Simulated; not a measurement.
**C2H8GaN: one molecule under many settings**

How do the results and run time of C2H8GaN respond when the settings are drawn wide?

Computed with an electronic-structure code, Gaussian basis. Level: the settings change from run to run.

### 1 The geometry

An earlier PBE0-D4 in a triple-zeta def2 set relaxation fixed the geometry.

SMILES `CC[NH][GaH2]`, 12 atoms, charge 0, spin multiplicity 1.

Atoms are counted from 1 here; the program's logs count them from 0.

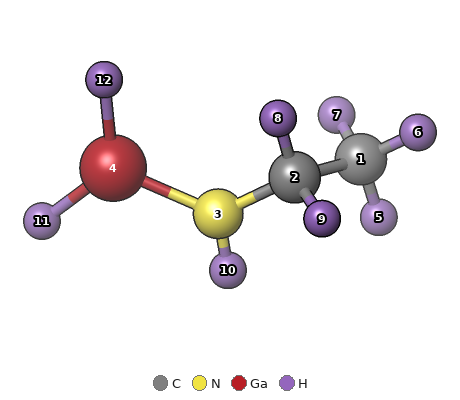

The structure; carbon grey, nitrogen yellow, gallium red, hydrogen purple; atoms are numbered from 1 in the order of the file.

As a file:

```csv
atom,x (Å),y (Å),z (Å)
C1,-0.5381,1.5813,0.4020
C2,0.3207,0.3565,0.6689
N3,0.5826,-0.4262,-0.5171
Ga4,0.0446,-2.1235,-0.8695
H5,-0.0561,2.2446,-0.3221
H6,-0.7041,2.1530,1.3194
H7,-1.5089,1.2899,-0.0060
H8,-0.1797,-0.2870,1.3994
H9,1.2628,0.6730,1.1385
H10,1.0952,0.0864,-1.2192
H11,0.4467,-2.7153,-2.2568
H12,-0.7656,-2.8328,0.2625
```

### 2 rPW86-PBE/def2-mTZVP

in.yaml

```yaml
crystal:
  periodic: [false, false, false]
  atoms:
    - {symbol: C, position_ang: [-0.538143, 1.581347, 0.402026]}
    - {symbol: C, position_ang: [0.320735, 0.356518, 0.668867]}
    - {symbol: N, position_ang: [0.582628, -0.426233, -0.517123]}
    - {symbol: Ga, position_ang: [0.044560, -2.123464, -0.869454]}
    - {symbol: H, position_ang: [-0.056071, 2.244632, -0.322050]}
    - {symbol: H, position_ang: [-0.704107, 2.152972, 1.319378]}
    - {symbol: H, position_ang: [-1.508914, 1.289870, -0.006006]}
    - {symbol: H, position_ang: [-0.179712, -0.286984, 1.399427]}
    - {symbol: H, position_ang: [1.262772, 0.673009, 1.138460]}
    - {symbol: H, position_ang: [1.095150, 0.086444, -1.219198]}
    - {symbol: H, position_ang: [0.446673, -2.715315, -2.256842]}
    - {symbol: H, position_ang: [-0.765571, -2.832798, 0.262495]}
basis:
  gaussian: {orbitals: def2-mTZVP}
hamiltonian: {xc: {name: rPW86-PBE}}
```

The run is started by

```sh
dft run in.yaml --threads 4 --pin off --events-out ev --progress --plain --max-ram 10444MiB
```

Standard output:

```text
Functional definition: rPW86-PBE
  name "rPW86-PBE"
  cite "Murray, Lee & Langreth, J. Chem. Theory Comput. 5, 2754 (2009) doi:10.1021/ct900365q"
  cite "Perdew, Burke & Ernzerhof, Phys. Rev. Lett. 77, 3865 (1996) doi:10.1103/PhysRevLett.77.3865"
  parent pbe
  exchange = rpw86_x
  correlation = pbe_c
1233 factors; their error is unknown
mean field evaluation 1: about -56084.4037 eV, gradient 9.9e1 eV
mean field evaluation 2: about -55992.7756 eV, gradient 2.0e2 eV
mean field evaluation 4: about -56102.4456 eV, gradient 2.6e1 eV
mean field evaluation 8: about -56103.7658 eV, gradient 9.4e-2 eV
mean field evaluation 16: about -56103.7017 eV, gradient 4.9e-5 eV
mean field -56103.70167906 eV, -2061.7730082506 hartree, gradient 4.9e-5 eV, S^2 0.000000; 0 other end points of the search recorded, 0 dependent functions left out
reference -56103.70180422 eV, -2061.7730128500 hartree; 29, 29 occupied and 88, 88 virtual orbitals, 1233 factors
Total energy: -56103.70180422 eV, -2061.7730128500 hartree
```

Wall time 4.3 s (4 threads of Intel Xeon at 2.50GHz, shared host).

### 3 B97/x2c-TZVPPall

Set apart from the defaults: a point charge of 1.00 e beside it, high accuracy.

in.yaml: that of step 2 with these lines changed.

```diff
@@ -16,3 +16,5 @@
 basis:
-  gaussian: {orbitals: def2-mTZVP}
-hamiltonian: {xc: {name: rPW86-PBE}}
+  gaussian: {orbitals: x2c-TZVPPall, point_charges: [{charge: 1.00, position_ang: [5.444, 0.293, -0.919]}]}
+hamiltonian: {xc: {name: B97}}
+accuracy: high
+output: {forces: true}
```

Same command.

Standard output:

```text
Functional definition: B97
  name "B97"
  cite "Becke, J. Chem. Phys. 107, 8554 (1997) doi:10.1063/1.475007"
  parameter cx = 0.1943
  parameter cx0 = 0.8094
  parameter cx1 = 0.5073
  parameter cx2 = 0.7481
  parameter css0 = 0.1737
  parameter css1 = 2.3487
  parameter css2 = -2.4868
  parameter cos0 = 0.9454
  parameter cos1 = 0.7471
  parameter cos2 = -4.5961
  exchange = spin_sum(e_x_unif_s*poly(b97_u_x, cx0, cx1, cx2)) + cx*exact_x
  correlation = spin_sum(e_c_pw_same_spin*poly(b97_u_same, css0, css1, css2))
      + integral(e_c_pw_opposite_spin*poly(b97_u_opposite, cos0, cos1, cos2))
4486 factors; integrals over basis functions are off by at most 5.2e-8 eV
mean field evaluation 1: about -56576.7067 eV, gradient 7.7e1 eV
mean field evaluation 2: about -56532.7869 eV, gradient 1.4e2 eV
mean field evaluation 4: about -56588.8849 eV, gradient 1.1e1 eV
mean field evaluation 8: about -56589.2017 eV, gradient 9.8e-1 eV
mean field evaluation 16: about -56589.2033 eV, gradient 2.1e-4 eV
mean field -56589.20325059 eV, -2079.6148619197 hartree, gradient 8.1e-8 eV, S^2 0.000000; 0 other end points of the search recorded, 0 dependent functions left out
the calculation of the forces begins
reference -56589.20325330 eV, -2079.6148620191 hartree; 29, 29 occupied and 224, 224 virtual orbitals, 4486 factors
Total energy: -56589.20325330 eV, -2079.6148620191 hartree
Relativity: scalar
Atom 0 at    -0.538143     1.581347     0.402026 Å, force    -0.147689     0.227221    -0.007314 eV/Å
Atom 1 at     0.320735     0.356518     0.668867 Å, force    -0.054444     0.005098     0.305277 eV/Å
Atom 2 at     0.582628    -0.426233    -0.517123 Å, force     0.453644    -0.075682    -0.176768 eV/Å
Atom 3 at     0.044560    -2.123464    -0.869454 Å, force    -0.339264    -0.530173    -0.056114 eV/Å
Atom 4 at    -0.056071     2.244632    -0.322050 Å, force    -0.008333     0.045264    -0.032035 eV/Å
Atom 5 at    -0.704107     2.152972     1.319378 Å, force    -0.014996     0.005027    -0.002390 eV/Å
Atom 6 at    -1.508914     1.289870    -0.006006 Å, force     0.003743     0.017080     0.009368 eV/Å
Atom 7 at    -0.179712    -0.286984     1.399427 Å, force     0.030537     0.000836     0.004842 eV/Å
Atom 8 at     1.262772     0.673009     1.138460 Å, force     0.064076     0.037361     0.098366 eV/Å
Atom 9 at     1.095150     0.086444    -1.219198 Å, force    -0.131709     0.092117    -0.137655 eV/Å
Atom 10 at     0.446673    -2.715315    -2.256842 Å, force     0.049537     0.096206     0.100314 eV/Å
Atom 11 at    -0.765571    -2.832798     0.262495 Å, force     0.121134     0.102855    -0.119365 eV/Å
Dipole moment:    -0.165392     0.139757     0.053768 e Å
```

Wall time 62 s (4 threads of Intel Xeon at 2.50GHz, shared host); peak memory 2.2 GiB.

Largest force 0.632 eV/Å, dipole 1.07 D.

### 4 PBE0-DH/def2-TZVP

Options: charge +1, multiplicity 2, coordinates scaled by 1.12, a grid of angular degree 11.

in.yaml

```yaml
crystal:
  periodic: [false, false, false]
  atoms:
    - {symbol: C, position_ang: [-0.602720, 1.771109, 0.450269]}
    - {symbol: C, position_ang: [0.359223, 0.399300, 0.749131]}
    - {symbol: N, position_ang: [0.652543, -0.477381, -0.579178]}
    - {symbol: Ga, position_ang: [0.049907, -2.378279, -0.973788]}
    - {symbol: H, position_ang: [-0.062799, 2.513988, -0.360697]}
    - {symbol: H, position_ang: [-0.788600, 2.411329, 1.477704]}
    - {symbol: H, position_ang: [-1.689984, 1.444654, -0.006727]}
    - {symbol: H, position_ang: [-0.201277, -0.321422, 1.567358]}
    - {symbol: H, position_ang: [1.414304, 0.753770, 1.275076]}
    - {symbol: H, position_ang: [1.226568, 0.096818, -1.365502]}
    - {symbol: H, position_ang: [0.500273, -3.041153, -2.527663]}
    - {symbol: H, position_ang: [-0.857439, -3.172734, 0.293994]}
basis:
  gaussian: {orbitals: def2-TZVP, final_grid: {core_spheres: 5, valence_spheres: 4, degree: 11}}
total_charge: 1
magnetization: {spin_polarized: true, initial_magnetization: 1}
hamiltonian: {xc: {name: PBE0-DH}}
```

The command is unchanged.

Standard output:

```text
Functional definition: PBE0-DH
  name "PBE0-DH"
  cite "Brémond & Adamo, J. Chem. Phys. 135, 024106 (2011) doi:10.1063/1.3604569"
  cite "Perdew, Burke & Ernzerhof, Phys. Rev. Lett. 77, 3865 (1996) doi:10.1103/PhysRevLett.77.3865"
  parameter a = 1/2
  parameter c = 1/8
  exchange = (1 - a)*pbe_x + a*exact_x
  correlation = (1 - c)*pbe_c + c*(mp2_os + mp2_ss)
1330 factors; integrals over basis functions are off by at most 1.1e-3 eV
mean field evaluation 1: about -56026.1588 eV, gradient 5.7e1 eV
mean field evaluation 2: about -56026.2202 eV, gradient 5.7e1 eV
mean field evaluation 4: about -56040.5087 eV, gradient 1.6e1 eV
mean field evaluation 8: about -56045.1440 eV, gradient 3.6e0 eV
mean field evaluation 16: about -56045.2658 eV, gradient 3.8e-2 eV
mean field evaluation 32: about -56029.9747 eV, gradient 3.1e1 eV
mean field evaluation 64: about -56036.0483 eV, gradient 7.1e0 eV
mean field -56045.26583261 eV, -2059.6255305027 hartree, gradient 4.4e-6 eV, S^2 0.759602; 1 other end points of the search recorded, 0 dependent functions left out
12 core orbitals not correlated: weight in the atoms' cores, before any rotation towards them, 1.000 or more for the frozen orbitals, at most 0.000 for the correlated occupied ones
reference -56045.26585255 eV, -2059.6255312356 hartree; 17, 16 occupied and 160, 161 virtual orbitals, 1330 factors
second order -24.87986113 eV of doubles, -0.00000000 eV of singles
Total energy: -56048.37583519 eV, -2059.7398209897 hartree
```

It took 18 s on 4 threads of Intel Xeon at 2.50GHz, shared host; peak memory 0.73 GiB.

⟨S²⟩ 0.760.

### 5 revPBE0/x2c-TZVPPall

Set apart from the defaults: multiplicity 3, restricted open-shell orbitals, D3(BJ) with three-body dispersion.

in.yaml

```yaml
crystal:
  periodic: [false, false, false]
  atoms:
    - {symbol: C, position_ang: [-0.538143, 1.581347, 0.402026]}
    - {symbol: C, position_ang: [0.320735, 0.356518, 0.668867]}
    - {symbol: N, position_ang: [0.582628, -0.426233, -0.517123]}
    - {symbol: Ga, position_ang: [0.044560, -2.123464, -0.869454]}
    - {symbol: H, position_ang: [-0.056071, 2.244632, -0.322050]}
    - {symbol: H, position_ang: [-0.704107, 2.152972, 1.319378]}
    - {symbol: H, position_ang: [-1.508914, 1.289870, -0.006006]}
    - {symbol: H, position_ang: [-0.179712, -0.286984, 1.399427]}
    - {symbol: H, position_ang: [1.262772, 0.673009, 1.138460]}
    - {symbol: H, position_ang: [1.095150, 0.086444, -1.219198]}
    - {symbol: H, position_ang: [0.446673, -2.715315, -2.256842]}
    - {symbol: H, position_ang: [-0.765571, -2.832798, 0.262495]}
basis:
  gaussian: {orbitals: x2c-TZVPPall}
magnetization: {spin_polarized: false, initial_magnetization: 2}
hamiltonian: {xc: {name: revPBE0}, dispersion: d3bjatm}
output: {forces: true}
```

Same command.

Standard output:

```text
Functional definition: revPBE0
  name "revPBE0"
  cite "Zhang & Yang, Phys. Rev. Lett. 80, 890 (1998) doi:10.1103/PhysRevLett.80.890"
  cite "Adamo & Barone, J. Chem. Phys. 110, 6158 (1999) doi:10.1063/1.478522"
  cite "Perdew, Burke & Ernzerhof, Phys. Rev. Lett. 77, 3865 (1996) doi:10.1103/PhysRevLett.77.3865"
  parameter a = 0.25
  parameter kappa = 1.245
  parameter beta = 0.06672455060314922
  exchange = (1 - a)*pbe_x(kappa = kappa, mu = beta*pi^2/3) + a*exact_x
  correlation = pbe_c(beta = beta)
1392 factors; their error is unknown
mean field evaluation 1: about -56570.4457 eV, gradient 7.3e1 eV
mean field evaluation 2: about -56517.0366 eV, gradient 1.4e2 eV
mean field evaluation 4: about -56580.9503 eV, gradient 2.9e1 eV
mean field evaluation 8: about -56583.3811 eV, gradient 4.4e0 eV
mean field evaluation 16: about -56583.4454 eV, gradient 7.5e-2 eV
mean field evaluation 32: about -56556.8055 eV, gradient 4.0e1 eV
mean field -56583.62264931 eV, -2079.4097786052 hartree, gradient 1.5e-5 eV, S^2 2.000000; 4 other end points of the search recorded, 0 dependent functions left out
the calculation of the forces begins
reference -56583.62269449 eV, -2079.4097802655 hartree; 30, 28 occupied and 223, 225 virtual orbitals, 1392 factors
Total energy: -56584.08722977 eV, -2079.4268516223 hartree
Relativity: scalar
Atom 0 at    -0.538143     1.581347     0.402026 Å, force    -0.189011     0.410039    -0.571604 eV/Å
Atom 1 at     0.320735     0.356518     0.668867 Å, force    -0.133634    -0.670165     0.417920 eV/Å
Atom 2 at     0.582628    -0.426233    -0.517123 Å, force     1.032529     4.175453     1.501604 eV/Å
Atom 3 at     0.044560    -2.123464    -0.869454 Å, force    -1.565657    -4.701455    -0.910564 eV/Å
Atom 4 at    -0.056071     2.244632    -0.322050 Å, force    -0.025518     0.020544     0.042416 eV/Å
Atom 5 at    -0.704107     2.152972     1.319378 Å, force     0.104845    -0.212247    -0.017770 eV/Å
Atom 6 at    -1.508914     1.289870    -0.006006 Å, force     0.066425    -0.025220     0.057504 eV/Å
Atom 7 at    -0.179712    -0.286984     1.399427 Å, force     0.064539    -0.073105    -0.198795 eV/Å
Atom 8 at     1.262772     0.673009     1.138460 Å, force     0.175755    -0.064320    -0.300225 eV/Å
Atom 9 at     1.095150     0.086444    -1.219198 Å, force     0.179496     0.301209    -0.210759 eV/Å
Atom 10 at     0.446673    -2.715315    -2.256842 Å, force     0.098336     0.415365     0.188631 eV/Å
Atom 11 at    -0.765571    -2.832798     0.262495 Å, force     0.191896     0.423904     0.001641 eV/Å
Dipole moment:     0.320030     1.464168     0.413507 e Å
```

It took 31 s on 4 threads of Intel Xeon at 2.50GHz, shared host; peak memory 1.1 GiB.

Largest force 5.038 eV/Å, dipole 7.47 D.

(Part 1 of 2 ends here.)
